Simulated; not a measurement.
# B_C (+1) in a 108-atom cell of SiC (P6_3mc), part 2 of 2

Wanted: the geometry of B_C at charge +1 in SiC (P6_3mc), and the states that it brings. We take a cell of 108 host atoms with 1 C taken out and 1 B put in.

Plane-wave PAW DFT, r2SCAN; relaxation and single points of a defect supercell at fixed charge in a uniform background.

So far: The structure; Relaxing the atoms, r2SCAN.

## Step 3: Single point on the relaxed structure

Level of this step: plane-wave PAW DFT, r2SCAN; single point of a charged defect supercell on the structure relaxed with r2SCAN; PAW set soft_1.

Defect states can disperse in a cell of this size, so the energy is taken again at a 2×2×2 shifted mesh, on the relaxed structure. This run also reports how far each state near the gap is spread.

The sampling is now a 2×2×2 shifted mesh.

File qp1.point/input.yaml:

```yaml
crystal:
  checkpoint: "../qp1.relax.run"
  host: checkpoint
total_charge: 1
basis:
  ecutwfc: 500
  xc_grid: 2
hamiltonian:
  xc: r2scan
  pseudopotentials: { kind: paw, paw: { folder: soft_1 } }
kpoints:
  mp_grid: { grid: [2, 2, 2], shift: [0.5, 0.5, 0.5] }
scf:
  occupations: { method: fermi_dirac, width: 0.01 }
  max_iter: 80
output:
  forces: true
  eigenvalues: true
  charged_corrections:
    epsilon: [7.09, 7.09, 7.35]
    static_epsilon: [10.43, 10.43, 10.95]
    defect_position: [0.555556, 0.444444, 0.541528]
  eigenstates: { localisation: true }
  populations: true
  band_densities: [{ bands: [v1, v1] }, { bands: [c1, c1] }]
  write_density: true
  write_potential: true
  volumetric_format: npy
checkpoint:
  read: "../qp1.relax.run"
  write: "../qp1.point.run"
  compress: false
  write_wavefunctions: false
  write_every: 100000
```

Command:

```sh
> dft run input.yaml --threads 4 --pin off --max-ram 15073MiB --backend cpu --events-out ev --progress --plain --runs-dir out
```

Numbers of over 12 decimals in the logs are rounded to 6 here.

What it wrote:

```text
[...]
crystal.checkpoint: the structure is that of <dir>, a `relax` run, at its step 17: its result, under r2scan at a charge of 1 e; 108 atoms read, 0 with a starting moment; crystal.structure_sha256 for this input is
[...]
Crystal: 108 atoms, lattice volume = 1116.095 Å³
Basis set: ecut = 500 eV, 28399 PW (Γ), exchange–correlation on 144×144×240 points (8 copies of the dense FFT grid, shifted against one another)
Bands: 323, of which v1, the nominal top of the filled ones, is band 215 counted from 1 (214 counted from 0)
Symmetry: 1 space group operations
[...]
k-points: 4 of 8 (time reversal used)
[...]
Stability of the state it starts from, as read at its close in the unpolarized treatment: not read negative (Ritz values of 1 − χ₀K, real part plus size of imaginary part, from 0.99 to 1.4, by its mixing steps under no symmetry)
[...]
SCF iter   9: F=-48043.513807 eV  HF=-48043.513807 eV  |F-HF|=8.73e-9  |Δ(HF+E_count)|=   2.49e-8  Δρ=1.11e-6  dr2=1.93e-8  dr2_τ=1.26e-9  ethr=2.33e-11  ⟨swp⟩=13.5  Hψ=8445  notcnv=0
SCF 1 converged in 9 iterations: F = -48043.513807 eV  dr2 = 1.93e-8
[...]
SCF converged after 9 iterations
Free energy (F): -48043.513807 eV
[...]
Internal energy: -48043.506078 eV  (E = F + TS)
E sigma→0 (E₀):  -48043.509942 eV
Entropy (-TS):   -0.007729 eV (-0.072 meV/atom)
Fermi energy:    9.462800 eV
[...]
--- Forces (eV/Å), atoms counted from 1 ---
  atom   1  Si     0.04325703    -0.01034003     0.01139122
  atom   2  Si     0.05806344    -0.04399570    -0.00487005
  [... 44 atoms left out ...]
  atom  47  C      0.13688288    -0.16311760    -0.05791142
  [... 3 atoms left out ...]
  atom  51  Si    -0.27056643     0.15560716    -0.10526075
  [... 1 atom left out ...]
  atom  53  Si    -0.36986000     0.30856511    -0.02882250
  [... 3 atoms left out ...]
  atom  57  C      0.01585921    -0.00985934     0.13561327
  [... 1 atom left out ...]
  atom  59  B      0.62701492    -0.34757136     0.02570861
  [... 29 atoms left out ...]
  atom  89  Si    -0.38443178     0.25309110     0.14673768
  [... 2 atoms left out ...]
  atom  92  C      0.09758392    -0.08092403    -0.19304204
  [... 2 atoms left out ...]
  atom  95  C      0.20311757    -0.06922119    -0.04521460
  [... 5 atoms left out ...]
  atom 101  Si    -0.43695851     0.14907140    -0.03662823
  [... 5 atoms left out ...]
  atom 107  C      0.14623426    -0.13248072     0.05678471
  [... 1 atom left out ...]
  max |Σ_I F_I| component: 6.60e-2 eV/Å
[...]
F Makov-Payne    = n/a  (the rows are of the electrons' constant alone; dft place-levels tells what screens the charge)
[...]
--- Band table (eV) ---
[...]
[... further k-points left out ...]
--- Löwdin populations: 108 sites ---
  site symbol       q [e]
     0     Si      2.9247
     1     Si      2.9229
  [... 44 atoms left out ...]
    46      C      4.9379
  [... 3 atoms left out ...]
    50     Si      3.0309
  [... 1 atom left out ...]
    52     Si      3.0305
  [... 3 atoms left out ...]
    56      C      4.9147
  [... 1 atom left out ...]
    58      B      3.8740
  [... 29 atoms left out ...]
    88     Si      2.9943
  [... 2 atoms left out ...]
    91      C      4.9390
  [... 2 atoms left out ...]
    94      C      4.9345
  [... 5 atoms left out ...]
   100     Si      3.0324
  [... 5 atoms left out ...]
   106      C      4.9519
  [... 1 atom left out ...]
  spilling = 0.010055 (of n_electrons = 430.000000)
--- Band densities, each state counted as filled ---
  window                                       electrons  max residual (eV)  cut levels
  bands: [v1, v1]                               2.000000             6.4e-9           0
  bands: [c1, c1]                               2.000000             9.4e-7           0
```

Wall time 3.6 min (4 threads of Intel Xeon Platinum 8259CL at 2.50GHz (Skylake/Cascade Lake), shared host); peak memory 8.2 GiB; 14 min of CPU time.

Under r2SCAN at a 2×2×2 shifted mesh the largest force component on this structure is 0.63 eV/Å, so it isn't at rest in these settings.

From eigenstates.tsv, first k-point; energies on the run's zero. The participation number counts the atoms that a state is spread over, of 108; bands count from 0.

```csv
spin,band,energy (eV),occupation,participation,largest share on,share
both,209,8.694,2.00,64.5,C68,0.04
both,210,8.751,2.00,56.3,B59,0.07
both,211,8.879,2.00,64.4,C43,0.04
both,212,8.943,2.00,71.7,B59,0.04
both,213,9.027,2.00,66.0,B59,0.05
both,214,9.210,2.00,32.0,B59,0.13
both,215,9.527,0.00,15.0,B59,0.20
both,216,12.256,0.00,101.4,Si39,0.02
both,217,12.262,0.00,98.4,Si64,0.02
both,218,12.536,0.00,97.1,Si87,0.02
both,219,12.554,0.00,96.3,Si75,0.02
```

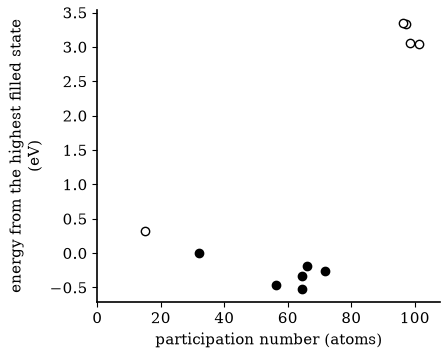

States next to the filling edge at the first k-point: energy against spread. Filled marks are occupied, open marks empty.

Löwdin populations of the atoms near the centre, and their excess over far atoms of the same element, which can also hold differences between inequivalent host sites (the log counts sites from 0):

```csv
atom,distance from the centre (Å),electrons,excess
B59,0.11,3.874,-
Si101,1.96,3.032,0.097
Si89,1.96,2.994,0.059
Si53,1.96,3.030,0.095
Si51,1.97,3.031,0.096
C92,3.06,4.939,-0.031
C95,3.07,4.935,-0.036
C47,3.07,4.938,-0.032
```

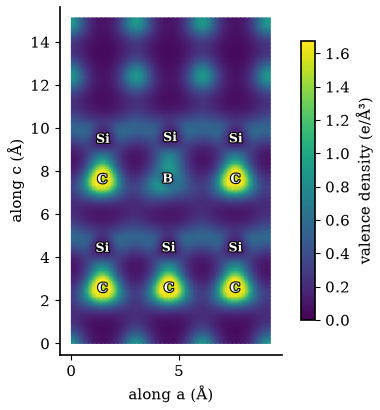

Valence density in the ac plane at fractional y = 0.444, through the centre, with atoms of Si and C and B within 0.45 Å of it. It is the smooth field of the valence electrons, not physical close to the nuclei.

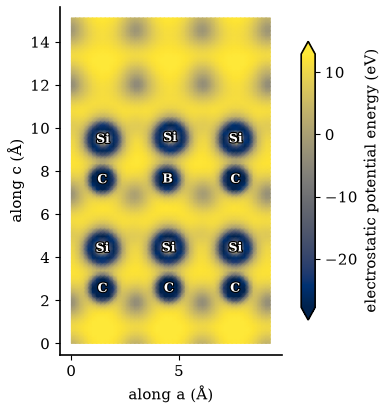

Electrostatic potential energy in the ac plane at fractional y = 0.444, through the centre, with atoms of Si and C and B within 0.45 Å of it. With pseudopotentials it is smooth inside the atoms' cores, unlike the true potential.

From the caveats of place-levels on the r2SCAN run of this state at a 2×2×2 shifted mesh, each cut to its opening words:

- charge +1: it parts from the run at its places by a charge that spreads by about 1.5 Å along one vector (1.4 Å or more is wide), by the spins about the atoms, where the [...]
- charge +1: the host's ions (past the first shell or, of a walk that freed a part, those that it held) aren't shown at rest: they stand up to 0.054 Å off their sites, 1.15 [...]
- charge +1: its sublattices stand up to 0.0189 Å off the host's, which by the two runs' forces adds about +0.03 eV to its energy against the host's, and moves the band [...]

## Step 4: What came out

```json
{"charge": "+1", "total moment": "none, the run has no spin polarisation", "energy over the lowest state of this charge, uncorrected": "0.10 eV", "energy gained in the first finished relaxation of this state as set up": "3.75 eV, from the randomly displaced start", "largest displacement from the ideal sites": "0.11 Å", "neighbours of B59": "Si 1.92, Si 1.93, Si 1.95, Si 2.07, C 2.99, C 3.01, C 3.02 Å", "move of B59 off its site": "0.11 Å", "states at the filling edge": "filled in part"}
```

At charge +1 the cell relaxes by 3.75 eV from its start (a figure that depends in part on that start) in its first finished relaxation; after the last one (r2SCAN) atoms stand up to 0.11 Å from the ideal sites. place-levels (r2SCAN) holds charge +1 at 2 μB (lowest) and 0 μB (0.08 eV over the lowest), and puts (+1/0) at -0.09 eV (with band filling) above the valence top, with a gap of 2.37 eV. Another run of this charge, with another spin or start, lies 0.10 eV lower under r2SCAN at a 2×2×2 shifted mesh, a margin that sampling or further relaxation can turn. The energy fell by 3.754 eV from the randomly displaced start; against the sites as typed, B59 ends farthest off, by 0.11 Å, once the mean shift is taken out. Under r2SCAN at a 2×2×2 shifted mesh, some levels at the filling edge are filled in part, under a smearing of 0.01 eV. Keep in mind: r2SCAN makes the gap too small and tends to spread out bound carriers; force components of up to 0.63 eV/Å remain in a run at the final settings.

[Logs are printed without paths, hosts, clocks, repeated set-up lines and the standing remarks that a program may print on its own settings, such as how far it seeks lower states.]

[Hosts, paths, dates, database ids (printed as entryN), source tags and the programs' standing remarks are cut or masked in the printed files.]

[A defect's name tells the site on which it was built; relaxed atoms can leave that site.]

[For some hosts the program warned that the k-mesh of the response run may be too coarse for force constants and the static dielectric constant; such warnings are not shown here.]
